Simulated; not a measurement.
**WGe+ (sextet): wave-function methods side by side, def2-SVP**

How much of the correlation energy of WGe+ (sextet) does each wave-function method recover here?

Computed with an electronic-structure code, Gaussian basis. Level: def2-SVP, core rule «outside noble gas», up to 18 orbitals frozen.

To be run: UHF; CCSD(T) on ROHF; CCSD(T) on UHF; CISD as a restricted active space (open shells left free, so some higher excitations enter); CCSDT(Q) on ROHF; CCSDT(Q) on UHF; CASSCF and MRCISD+Q, 9 electrons in 10 orbitals; CASSCF and NEVPT2, 9 electrons in 10 orbitals.

15 further runs of the same task are left out: 3 for a known fault of the program, 4 that didn't finish, 8 set aside as unsound or not needed. Runs told in other sessions of the task aren't counted.

## Step 1: The system

The geometry is a PBE0/def2-TZVP stationary point (not a proven minimum) of the parent state, kept for this charge and spin. No spin-orbit coupling is included. Elements past krypton take def2 core potentials. The filled d shell of Ge may be among the frozen orbitals whatever the setting's name suggests.

2 atoms, charge 1, spin multiplicity 6.

Atoms are counted from 1 here; the program's logs count them from 0.

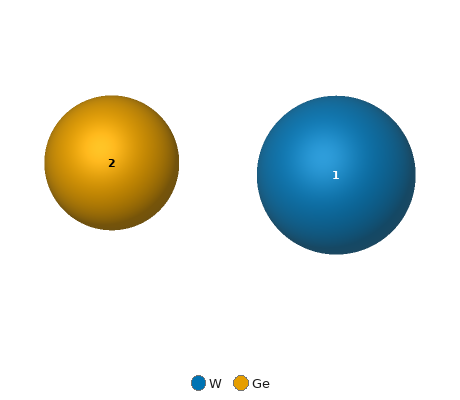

The structure; tungsten blue, germanium amber; atoms are numbered from 1 in the order of the file.

In the tables R marks a restricted open-shell determinant and U an unrestricted one; 'valence' is the active space of 9 electrons in 10 orbitals; energies count from the table's Hartree-Fock row.

## Step 2: UHF

The input, in.yaml:

```yaml
crystal:
  periodic: [false, false, false]
  atoms:
    - {symbol: W, position_ang: [0.000000, 0.000000, 0.000000]}
    - {symbol: Ge, position_ang: [0.000000, 0.000000, 2.413000]}
basis:
  gaussian: {orbitals: def2-SVP}
total_charge: 1
magnetization: {spin_polarized: true, initial_magnetization: 5}
hamiltonian: {xc: hf}
output: {orbitals: {seedname: orbitals}}
```

On the command line:

```bash
dft run in.yaml --threads 1 --pin off --events-out ev --progress --plain --max-ram 2393MiB
```

Output:

```text
Functional definition: HF
  name "HF"
  cite "Fock, Z. Phys. 61, 126 (1930) doi:10.1007/BF01340294"
  parent pbe
  exchange = exact_x
  correlation = 0
630 factors; integrals over basis functions are off by at most 4.4e-4 eV
mean field evaluation 1: about -58262.3052 eV, gradient 1.4e1 eV
mean field evaluation 2: about -58262.3785 eV, gradient 1.4e1 eV
mean field evaluation 4: about -58264.2762 eV, gradient 3.2e0 eV
mean field evaluation 8: about -58264.7016 eV, gradient 6.0e-1 eV
mean field evaluation 16: about -58264.7253 eV, gradient 2.3e-2 eV
mean field evaluation 32: about -58264.8352 eV, gradient 9.3e-2 eV
mean field evaluation 64: about -58262.4311 eV, gradient 6.7e-1 eV
mean field evaluation 96: about -58262.5246 eV, gradient 4.4e0 eV
mean field evaluation 128: about -58264.1971 eV, gradient 4.0e0 eV
mean field evaluation 160: about -58264.7253 eV, gradient 8.0e-5 eV
mean field evaluation 192: about -58264.7871 eV, gradient 9.4e-1 eV
mean field evaluation 224: about -58259.6620 eV, gradient 1.8e1 eV
mean field evaluation 256: about -58264.4065 eV, gradient 3.7e0 eV
mean field evaluation 288: about -58264.7834 eV, gradient 2.6e-1 eV
mean field evaluation 320: about -58264.3778 eV, gradient 1.7e0 eV
mean field evaluation 352: about -58264.5039 eV, gradient 2.7e0 eV
mean field evaluation 384: about -58264.8302 eV, gradient 8.7e-2 eV
mean field evaluation 416: about -58263.0593 eV, gradient 4.6e-1 eV
mean field evaluation 448: about -58264.7253 eV, gradient 2.0e-5 eV
mean field -58264.83546786 eV, -2141.1932101199 hartree, gradient 1.0e-5 eV, S^2 9.288529; 10 other end points of the search recorded, 0 dependent functions left out
reference -58264.83546786 eV, -2141.1932101199 hartree; 25, 20 occupied and 39, 44 virtual orbitals, 630 factors
Total energy: -58264.83546786 eV, -2141.1932101199 hartree
```

Run time: 18 s. Hardware: 1 thread of Intel Xeon Platinum 8259CL at 2.50GHz, shared host.

From the report: ⟨S²⟩ of the determinant 9.289 (pure sextet: 8.75). The determinant of HF (⟨S²⟩ 9.29) is far from a pure spin state, so its energy mixes those of several spin states; that is harmless only where they are near-degenerate.

## Step 3: CCSD(T) on ROHF

The input, in.yaml:

```yaml
crystal:
  periodic: [false, false, false]
  atoms:
    - {symbol: W, position_ang: [0.000000, 0.000000, 0.000000]}
    - {symbol: Ge, position_ang: [0.000000, 0.000000, 2.413000]}
basis:
  gaussian: {orbitals: def2-SVP}
total_charge: 1
magnetization: {spin_polarized: false, initial_magnetization: 5}
correlation: {method: ccsd_t, electrons: outside_noble_gas}
```

Same command.

Output, cut to the lines that bear on the results:

```text
Functional definition: HF
  name "HF"
  cite "Fock, Z. Phys. 61, 126 (1930) doi:10.1007/BF01340294"
  parent pbe
[...]
630 factors; integrals over basis functions are off by at most 4.4e-4 eV
[...]
mean field -58264.49047580 eV, -2141.1805318957 hartree, gradient 2.6e-6 eV, S^2 8.750000; 25 other end points of the search recorded, 0 dependent functions left out
[...]
determinant -58264.49047580 eV, -2141.1805318957 hartree, with singles and doubles -58268.90251104 eV, -2141.3426711999 hartree
determinant -58263.26356668 eV, -2141.1354438169 hartree, with singles and doubles -58268.27767540 eV, -2141.3197089137 hartree
determinant -58262.69100014 eV, -2141.1144023849 hartree, with singles and doubles -58266.74259415 eV, -2141.2632957184 hartree
determinant -58262.51620570 eV, -2141.1079788077 hartree, with singles and doubles -58266.50111955 eV, -2141.2544216905 hartree
[...]
determinant -58261.27476818 eV, -2141.0623568202 hartree, with singles and doubles -58265.19055899 eV, -2141.2062594783 hartree
determinant -58261.22455269 eV, -2141.0605114351 hartree, with singles and doubles -58265.11549654 eV, -2141.2035009842 hartree
determinant -58261.13921587 eV, -2141.0573753648 hartree, with singles and doubles -58264.82962434 eV, -2141.1929953745 hartree
unrestricted determinant -58264.83546786 eV, -2141.1932101199 hartree, S^2 9.2885
18 core orbitals not correlated: weight in the atoms' cores, before any rotation towards them, 0.999 or more for the frozen orbitals, at most 0.001 for the correlated occupied ones
reference -58264.49047580 eV, -2141.1805318957 hartree; 7, 2 occupied and 39, 44 virtual orbitals, 630 factors
second order -3.68201318 eV of doubles, -0.04233930 eV of singles
cycle   1  -4.41285520 eV  change   -8.2e-4 eV  update   3.2e-3
[...]
cycle  10  -4.41590407 eV  change   -2.1e-6 eV  update   5.0e-6
perturbative correction -0.19942341 eV, -0.0073286752 hartree
Total energy: -58269.10580328 eV, -2141.3501420521 hartree
```

Wall time 69 s (1 thread of Intel Xeon Platinum 8259CL at 2.50GHz, shared host).

From the report: correlation -4.6153 eV; T1 0.056; largest double amplitude 0.07.

## Step 4: CCSD(T) on UHF

Changes to in.yaml since step 3:

```diff
@@ -8,3 +8,3 @@
 total_charge: 1
-magnetization: {spin_polarized: false, initial_magnetization: 5}
+magnetization: {spin_polarized: true, initial_magnetization: 5}
 correlation: {method: ccsd_t, electrons: outside_noble_gas}
```

The command is unchanged.

Output, cut to the lines that bear on the results:

```text
Functional definition: HF
  name "HF"
  cite "Fock, Z. Phys. 61, 126 (1930) doi:10.1007/BF01340294"
  parent pbe
[...]
630 factors; integrals over basis functions are off by at most 4.4e-4 eV
[...]
mean field -58264.83546786 eV, -2141.1932101199 hartree, gradient 3.9e-6 eV, S^2 9.288529; 31 other end points of the search recorded, 0 dependent functions left out
determinant -58264.83546786 eV, -2141.1932101199 hartree, with singles and doubles -58268.81283802 eV, -2141.3393757772 hartree
determinant -58264.74987254 eV, -2141.1900645498 hartree, with singles and doubles -58268.39560330 eV, -2141.3240426841 hartree
determinant -58264.72528903 eV, -2141.1891611226 hartree, with singles and doubles -58268.98575058 eV, -2141.3457301967 hartree
determinant -58263.34543460 eV, -2141.1384524077 hartree, with singles and doubles -58268.16199227 eV, -2141.3154576371 hartree
[...]
determinant -58262.91886414 eV, -2141.1227762322 hartree, with singles and doubles -58266.63518250 eV, -2141.2593484131 hartree
determinant -58262.73549432 eV, -2141.1160375157 hartree, with singles and doubles -58266.37374843 eV, -2141.2497408882 hartree
determinant -58264.83546786 eV, -2141.1932101199 hartree, with singles and doubles -58268.96806928 eV, -2141.3450804211 hartree
determinant -58264.72528903 eV, -2141.1891611226 hartree, with singles and doubles -58268.99055431 eV, -2141.3459067305 hartree
18 core orbitals not correlated: weight in the atoms' cores, before any rotation towards them, 0.999 or more for the frozen orbitals, at most 0.001 for the correlated occupied ones
reference -58264.72528903 eV, -2141.1891611226 hartree; 7, 2 occupied and 39, 44 virtual orbitals, 630 factors
second order -3.55414383 eV of doubles, -0.00000000 eV of singles
cycle   1  -4.26526384 eV  change    1.4e-6 eV  update   2.5e-6
perturbative correction -0.19634737 eV, -0.0072156328 hartree
Total energy: -58269.18690024 eV, -2141.3531223103 hartree
```

Wall time 1.8 min (1 thread of Intel Xeon Platinum 8259CL at 2.50GHz, shared host).

From the report: ⟨S²⟩ of the determinant 8.830 (pure sextet: 8.75); correlation -4.4616 eV; T1 0.054; largest double amplitude 0.07.

## Step 5: CISD as a restricted active space (open shells left free, so some higher excitations enter)

The input, in.yaml:

```yaml
crystal:
  periodic: [false, false, false]
  atoms:
    - {symbol: W, position_ang: [0.000000, 0.000000, 0.000000]}
    - {symbol: Ge, position_ang: [0.000000, 0.000000, 2.413000]}
basis:
  gaussian: {orbitals: def2-SVP}
total_charge: 1
magnetization: {spin_polarized: false, initial_magnetization: 5}
correlation: {active_space: {ras: {orbitals: [2, 5, 39], electrons: 9, max_holes: 2, max_particles: 2}, fixed_orbitals: true}}
```

The command is unchanged.

Output, cut to the lines that bear on the results:

```text
Functional definition: HF
  name "HF"
  cite "Fock, Z. Phys. 61, 126 (1930) doi:10.1007/BF01340294"
  parent pbe
[...]
630 factors; integrals over basis functions are off by at most 4.4e-4 eV
[...]
mean field -58264.49047580 eV, -2141.1805318957 hartree, gradient 2.6e-6 eV, S^2 8.750000; 16 other end points of the search recorded, 0 dependent functions left out
reference -58264.49047580 eV, -2141.1805318957 hartree; 25, 20 occupied and 39, 44 virtual orbitals, 630 factors
state -58268.56599480 eV, -2141.3303044562 hartree
Total energy: -58268.56599480 eV, -2141.3303044562 hartree
```

Wall time 28 s (1 thread of Intel Xeon Platinum 8259CL at 2.50GHz, shared host).

From the report: 76,645 determinants.

## Step 6: CCSDT(Q) on ROHF

Changes to in.yaml since step 5:

```diff
@@ -9,2 +9,2 @@
 magnetization: {spin_polarized: false, initial_magnetization: 5}
-correlation: {active_space: {ras: {orbitals: [2, 5, 39], electrons: 9, max_holes: 2, max_particles: 2}, fixed_orbitals: true}}
+correlation: {method: ccsdt_q, electrons: outside_noble_gas}
```

The command is unchanged.

Output, cut to the lines that bear on the results:

```text
Functional definition: HF
  name "HF"
  cite "Fock, Z. Phys. 61, 126 (1930) doi:10.1007/BF01340294"
  parent pbe
[...]
1080 factors; integrals over basis functions are off by at most 1.3e-7 eV
[...]
mean field -58264.49053466 eV, -2141.1805340588 hartree, gradient 2.3e-6 eV, S^2 8.750000; 28 other end points of the search recorded, 0 dependent functions left out
[...]
determinant -58264.49053466 eV, -2141.1805340588 hartree, with singles and doubles -58268.90255227 eV, -2141.3426727152 hartree
determinant -58263.26362885 eV, -2141.1354461018 hartree, with singles and doubles -58268.27771889 eV, -2141.3197105119 hartree
determinant -58262.69106593 eV, -2141.1144048027 hartree, with singles and doubles -58266.74264845 eV, -2141.2632977139 hartree
determinant -58262.66851497 eV, -2141.1135760700 hartree, with singles and doubles -58266.72387124 eV, -2141.2626076641 hartree
[...]
determinant -58261.27483491 eV, -2141.0623592727 hartree, with singles and doubles -58265.19063470 eV, -2141.2062622604 hartree
determinant -58261.13927769 eV, -2141.0573776364 hartree, with singles and doubles -58264.82981481 eV, -2141.1930023742 hartree
determinant -58261.04345901 eV, -2141.0538563650 hartree, with singles and doubles -58265.18381589 eV, -2141.2060116739 hartree
unrestricted determinant -58264.83552832 eV, -2141.1932123417 hartree, S^2 9.2885
18 core orbitals not correlated: weight in the atoms' cores, before any rotation towards them, 0.999 or more for the frozen orbitals, at most 0.001 for the correlated occupied ones
reference -58264.49053466 eV, -2141.1805340588 hartree; 7, 2 occupied and 39, 44 virtual orbitals, 1080 factors
second order -3.68200510 eV of doubles, -0.04233961 eV of singles
cycle   1  -4.07949866 eV  change   -3.5e-1 eV  update   1.1e-1
[...]
cycle  25  -4.64730571 eV  change   -1.1e-6 eV  update   5.5e-7
perturbative correction -0.02066510 eV, -0.0007594283 hartree
Total energy: -58269.15850547 eV, -2141.3520788217 hartree
```

Run time: 2.1 min. Hardware: 1 thread of Intel Xeon Platinum 8259CL at 2.50GHz, shared host; peak memory 0.52 GiB.

From the report: correlation -4.6680 eV; T1 0.059; largest double amplitude 0.09.

## Step 7: CCSDT(Q) on UHF

Changes to in.yaml since step 6:

```diff
@@ -8,3 +8,3 @@
 total_charge: 1
-magnetization: {spin_polarized: false, initial_magnetization: 5}
+magnetization: {spin_polarized: true, initial_magnetization: 5}
 correlation: {method: ccsdt_q, electrons: outside_noble_gas}
```

Launched as before.

Output, cut to the lines that bear on the results:

```text
Functional definition: HF
  name "HF"
  cite "Fock, Z. Phys. 61, 126 (1930) doi:10.1007/BF01340294"
  parent pbe
[...]
1080 factors; integrals over basis functions are off by at most 1.3e-7 eV
[...]
mean field -58264.83552832 eV, -2141.1932123417 hartree, gradient 2.3e-6 eV, S^2 9.288533; 31 other end points of the search recorded, 0 dependent functions left out
determinant -58264.83552832 eV, -2141.1932123417 hartree, with singles and doubles -58268.81287573 eV, -2141.3393771633 hartree
determinant -58264.74993518 eV, -2141.1900668519 hartree, with singles and doubles -58268.39564527 eV, -2141.3240442264 hartree
determinant -58264.72534835 eV, -2141.1891633027 hartree, with singles and doubles -58268.98579262 eV, -2141.3457317416 hartree
determinant -58263.34550262 eV, -2141.1384549072 hartree, with singles and doubles -58268.16202807 eV, -2141.3154589528 hartree
[...]
determinant -58262.76836388 eV, -2141.1172454499 hartree, with singles and doubles -58266.60979594 eV, -2141.2584154742 hartree
determinant -58264.83552832 eV, -2141.1932123417 hartree, with singles and doubles -58268.96811001 eV, -2141.3450819176 hartree
determinant -58264.72534835 eV, -2141.1891633027 hartree, with singles and doubles -58268.99059587 eV, -2141.3459082579 hartree
18 core orbitals not correlated: weight in the atoms' cores, before any rotation towards them, 0.999 or more for the frozen orbitals, at most 0.001 for the correlated occupied ones
reference -58264.72534835 eV, -2141.1891633027 hartree; 7, 2 occupied and 39, 44 virtual orbitals, 1080 factors
second order -3.55413315 eV of doubles, -0.00000000 eV of singles
cycle   1  -3.92007401 eV  change   -3.7e-1 eV  update   1.1e-1
[...]
cycle  25  -4.49479067 eV  change   -6.5e-7 eV  update   4.4e-7
perturbative correction -0.02166859 eV, -0.0007963061 hartree
Total energy: -58269.24180762 eV, -2141.3551401194 hartree
```

Run time: 2.7 min. Hardware: 1 thread of Intel Xeon Platinum 8259CL at 2.50GHz, shared host; peak memory 0.44 GiB.

From the report: ⟨S²⟩ of the determinant 8.830 (pure sextet: 8.75); correlation -4.5165 eV; T1 0.058; largest double amplitude 0.09.

## Step 8: CASSCF and MRCISD+Q, 9 electrons in 10 orbitals

The input, in.yaml:

```yaml
crystal:
  periodic: [false, false, false]
  atoms:
    - {symbol: W, position_ang: [0.000000, 0.000000, 0.000000]}
    - {symbol: Ge, position_ang: [0.000000, 0.000000, 2.413000]}
basis:
  gaussian: {orbitals: def2-SVP}
total_charge: 1
magnetization: {spin_polarized: false, initial_magnetization: 5}
correlation: {method: fic_mrcisd_q, electrons: outside_noble_gas, active_space: {window: {electrons: 9, orbitals: 10}, shells: [{species: Ge, l: s, shell: 4}, {species: Ge, l: p, shell: 4}, {species: W, l: s, shell: 6}, {species: W, l: d, shell: 5}]}}
```

Same command.

Output, cut to the lines that bear on the results:

```text
Functional definition: HF
  name "HF"
  cite "Fock, Z. Phys. 61, 126 (1930) doi:10.1007/BF01340294"
  parent pbe
[...]
1080 factors; integrals over basis functions are off by at most 1.3e-7 eV
[...]
mean field -58264.49053466 eV, -2141.1805340588 hartree, gradient 2.3e-6 eV, S^2 8.750000; 16 other end points of the search recorded, 0 dependent functions left out
reference -58264.49053466 eV, -2141.1805340588 hartree; 25, 20 occupied and 39, 44 virtual orbitals, 1080 factors
state -58266.09345091 eV, -2141.2394401441 hartree
contracted CI cycle   1: correlation 0.00000000 eV, 0.0000000000 hartree, residual 1.22e1 eV
contracted CI cycle   2: correlation -2.77061607 eV, -0.1018182628 hartree, residual 2.15e0 eV
contracted CI cycle   3: correlation -2.86114898 eV, -0.1051452856 hartree, residual 4.47e-1 eV
contracted CI cycle   4: correlation -2.86555401 eV, -0.1053071676 hartree, residual 1.30e-1 eV
contracted CI cycle   5: correlation -2.86593211 eV, -0.1053210623 hartree, residual 3.85e-2 eV
contracted CI cycle   6: correlation -2.86596443 eV, -0.1053222504 hartree, residual 1.11e-2 eV
contracted CI cycle   7: correlation -2.86596695 eV, -0.1053223429 hartree, residual 2.81e-3 eV
contracted CI cycle   8: correlation -2.86596712 eV, -0.1053223489 hartree, residual 7.58e-4 eV
state -58266.09345091 eV, -2141.2394401441 hartree; corrected -58269.15196337 eV, -2141.3518384042 hartree
Total energy: -58269.15196337 eV, -2141.3518384042 hartree
Checks for a lower state left out: starts, orbital_swaps
```

Run time: 28 s. Hardware: 1 thread of Intel Xeon Platinum 8259CL at 2.50GHz, shared host; peak memory 0.6 GiB.

From the report: 1,368 determinants; active occupations 1.97, 1.91, 1.00, 1.00, 1.00, 0.97, 0.97, 0.07, 0.05, 0.05.

## Step 9: CASSCF and NEVPT2, 9 electrons in 10 orbitals

The input, in.yaml:

```yaml
crystal:
  periodic: [false, false, false]
  atoms:
    - {symbol: W, position_ang: [0.000000, 0.000000, 0.000000]}
    - {symbol: Ge, position_ang: [0.000000, 0.000000, 2.413000]}
basis:
  gaussian: {orbitals: def2-SVP}
total_charge: 1
magnetization: {spin_polarized: false, initial_magnetization: 5}
correlation: {method: sc_nevpt2, electrons: outside_noble_gas, active_space: {window: {electrons: 9, orbitals: 10}, shells: [{species: Ge, l: s, shell: 4}, {species: Ge, l: p, shell: 4}, {species: W, l: s, shell: 6}, {species: W, l: d, shell: 5}]}}
```

The command is unchanged.

Output, cut to the lines that bear on the results:

```text
Functional definition: HF
  name "HF"
  cite "Fock, Z. Phys. 61, 126 (1930) doi:10.1007/BF01340294"
  parent pbe
[...]
1080 factors; integrals over basis functions are off by at most 1.3e-7 eV
[...]
mean field -58264.49053466 eV, -2141.1805340588 hartree, gradient 2.3e-6 eV, S^2 8.750000; 16 other end points of the search recorded, 0 dependent functions left out
reference -58264.49053466 eV, -2141.1805340588 hartree; 25, 20 occupied and 39, 44 virtual orbitals, 1080 factors
state -58266.09345091 eV, -2141.2394401441 hartree
state -58266.09345091 eV, -2141.2394401441 hartree; corrected -58268.46772981 eV, -2141.3266932845 hartree
Total energy: -58268.46772981 eV, -2141.3266932845 hartree
Checks for a lower state left out: starts, orbital_swaps
```

It took 23 s on 1 thread of Intel Xeon Platinum 8259CL at 2.50GHz, shared host.

From the report: 1,368 determinants; active occupations 1.97, 1.91, 1.00, 1.00, 1.00, 0.97, 0.97, 0.07, 0.05, 0.05.

## Step 10: How many determinants matter

Natural occupations of the CASSCF valence state about the gap (report; correlated orbitals 1 to 10): 1.966, 1.909, 1.001, 0.998, 0.998, 0.974, 0.974, 0.074, 0.052, 0.052. The count of effectively unpaired electrons, Σ n²(2 − n)², is 5.07; a single determinant of this spin has 5.

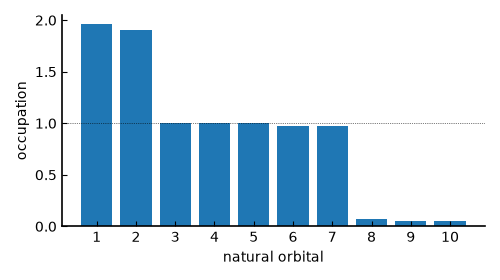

Natural occupations of the CASSCF valence state.

## Step 11: All levels against the top one

No level here is safe as a reference; RCCSDT(Q) serves as a yardstick only. Rows without a time are mean-field rows or come out of runs for another level: lower rungs of the coupled-cluster runs, CASSCF and MRCISD of the multireference runs, or the Hartree-Fock search.

Differences are taken before rounding.

| method | energy from the lowest ROHF (kJ/mol) | from RCCSDT(Q) (kJ/mol) | time |
| --- | --- | --- | --- |
| ROHF | 0.0 | +450.4 |  |
| RMP2 | -359.3 | +91.1 |  |
| UMP2 | -365.6 | +84.8 |  |
| CISD | -393.2 | +57.2 | 28 s |
| RCCSD | -426.1 | +24.3 |  |
| UCCSD | -434.2 | +16.2 |  |
| RCCSD(T) | -445.3 | +5.1 | 69 s |
| UCCSD(T) | -453.1 | -2.7 | 1.8 min |
| RCCSDT | -448.4 | +2.0 |  |
| UCCSDT | -456.3 | -5.9 |  |
| RCCSDT(Q) | -450.4 | 0 | 2.1 min |
| UCCSDT(Q) | -458.4 | -8.0 | 2.7 min |
| CASSCF valence | -154.7 | +295.7 |  |
| NEVPT2 valence | -383.7 | +66.6 | 23 s |
| MRCISD valence | -431.2 | +19.2 |  |
| MRCISD+Q valence | -449.8 | +0.6 | 28 s |

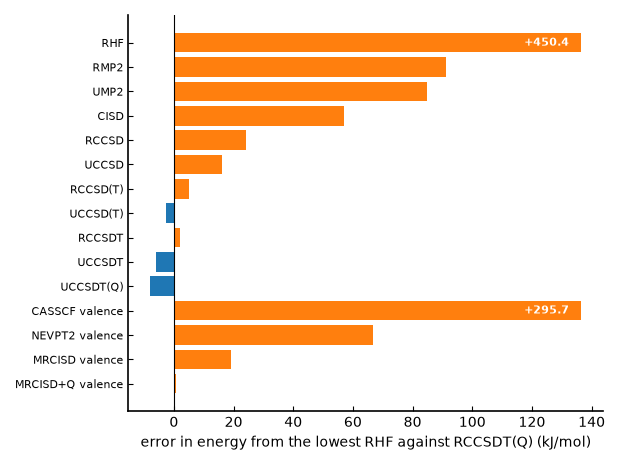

Deviations from RCCSDT(Q), method by method. Bars with a number in them are cut short.

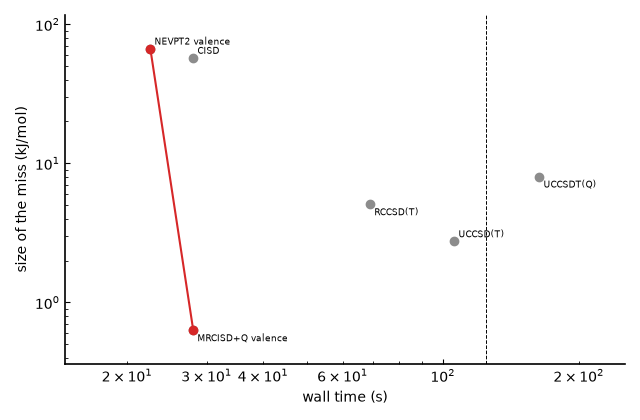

Accuracy for the time spent; red marks the levels that beat every quicker one drawn (of those quicker than the yardstick), and the dashed line is the time of RCCSDT(Q). Times are from a shared host.

Left out of the table: UHF (another determinant or state than the rows shown).

## Step 12: Results

```
                       quantity         value
  RCCSDT(Q) from the ROHF energy    -4.6680 eV
            RMP2 from RCCSDT(Q)  +91.1 kJ/mol
            UMP2 from RCCSDT(Q)  +84.8 kJ/mol
           RCCSD from RCCSDT(Q)  +24.3 kJ/mol
        RCCSD(T) from RCCSDT(Q)   +5.1 kJ/mol
        UCCSD(T) from RCCSDT(Q)   -2.7 kJ/mol
       UCCSDT(Q) from RCCSDT(Q)   -8.0 kJ/mol
  NEVPT2 valence from RCCSDT(Q)  +66.6 kJ/mol
MRCISD+Q valence from RCCSDT(Q)   +0.6 kJ/mol
                  T1 diagnostic         0.056
 effectively unpaired electrons          5.07
```

**Reading.** RCCSD(T) lands +5.1 kJ/mol from the yardstick (1.1 % of the correlation energy). CCSD(T) misses by +5.1 kJ/mol on the restricted determinant and by -2.7 kJ/mol on the unrestricted one; the two need not hold the same state or core. The occupations are near whole numbers, but T1 = 0.056 shows that the orbitals relax strongly. Coupled cluster took another determinant than the lowest Hartree-Fock one. Warnings: spin contamination; coupled cluster took another determinant than the lowest; large T1 diagnostic.

With open shells the CI space here admits some higher excitations, so it is larger than plain CISD.
